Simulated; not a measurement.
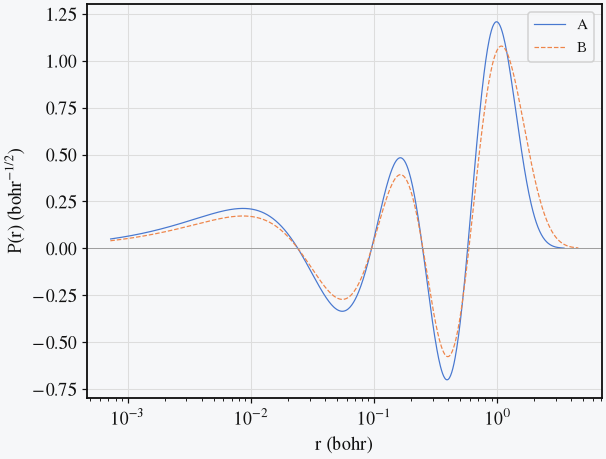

Two charge states of thulium were computed: Tm³⁺ in [Kr] 4d9 4f13 5s2 5p6 (high spin); Tm¹³⁺ in [Kr] 4d10 4f7 5s2 5p1 (high spin). Method: scalar-relativistic Kohn-Sham, LDA (Slater exchange, Perdew-Wang correlation), spin-polarised, spherical densities, finite nucleus; computed with the in-house radial solver.

The plot shows P(r) = r R(r) of the 5s down orbital in both runs (large components where relativistic).

### Which curve belongs to which run?

A is Tm¹³⁺ in [Kr] 4d10 4f7 5s2 5p1 (high spin) (⟨r⟩ = 1.03 bohr, eigenvalue −280.3 eV); B is Tm³⁺ in [Kr] 4d9 4f13 5s2 5p6 (high spin) (⟨r⟩ = 1.21 bohr, eigenvalue −84.1 eV). Fewer electrons screen less, so the orbital shrinks.

Cost: of two timed runs behind this, the shorter took 0.3 s of wall time and the longer 0.35 s, on one thread (processor not recorded).
